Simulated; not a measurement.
GaS (layers cut from the bulk crystal), computed twice by G0W0.

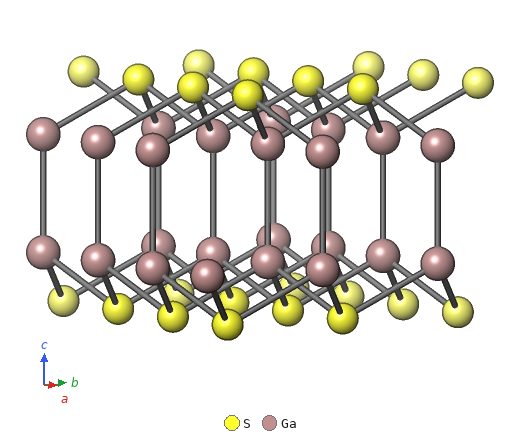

The structure (sulfur yellow, gallium pink). 3×2×1 cells are drawn. Some periodic images of atoms are drawn too.

The cell holds 4 atoms: 2 S and 2 Ga. Its edges and angles: a = 3.548 Å, b = 3.548 Å, c = 32.400 Å, α = 90.0°, β = 90.0°, γ = 120.0°. It derives from GaS. Vacuum lies along c.

```xyz
4
Lattice="3.5480 0.0000 0.0000 -1.7740 3.0727 0.0000 0.0000 0.0000 32.4000" Properties=species:S:1:pos:R:3
S     2.2811    0.7315   13.8981
Ga   -1.2669    2.7799   14.9900
Ga   -1.2669    2.7799   17.4100
S     0.5071    1.7557   18.5019
```

The structure was relaxed with PBEsol-D3(BJ). The runs that relaxed it are not among those shown.

The first (start PBEsol, 6×6×1 mesh, 283 empty bands, screening to 50 eV, PAW set soft_1 files; 4 threads of Arm Neoverse V2, shared host) gave, on its mesh: starting gap 2.68 eV, G0W0 gap 4.03 eV, mean of 1 + 4πα/V (set by the cell height) 2.03, 69 s.

The second changes empty bands from 283 to 118 and screening cutoff (eV) from 50.0 to 28. What does it give?

It gave: starting gap 2.68 eV, G0W0 gap 3.97 eV, mean of 1 + 4πα/V (set by the cell height) 2.03, 24 s. The G0W0 gap moves by −0.07 eV, +0.00 eV from the start and −0.07 eV from the correction. Σc changes by +0.25 eV at the valence top and +0.18 eV at the conduction bottom, and Σx − Vxc between them by +0.0001 eV.

Limits: not at the basis limit; coarse mesh for a sheet; no spin-orbit coupling.

[Paths, hosts, dates, memory and timing lines, banners, echoed tables and standing remarks are left out of the program output.]

[Logs are printed without paths, hosts, clocks, repeated set-up lines and the standing remarks that a program may print on its own settings, such as how far it seeks lower states.]

[Runs of the session that timed out or met a known fault of the program may be left out.]

[Cells called generated may have been cut or substituted from an entry of the Crystallography Open Database or the Materials Project.]

[Hosts, paths, dates, database ids (printed as entryN), source tags and the programs' standing remarks are cut or masked in the printed files.]
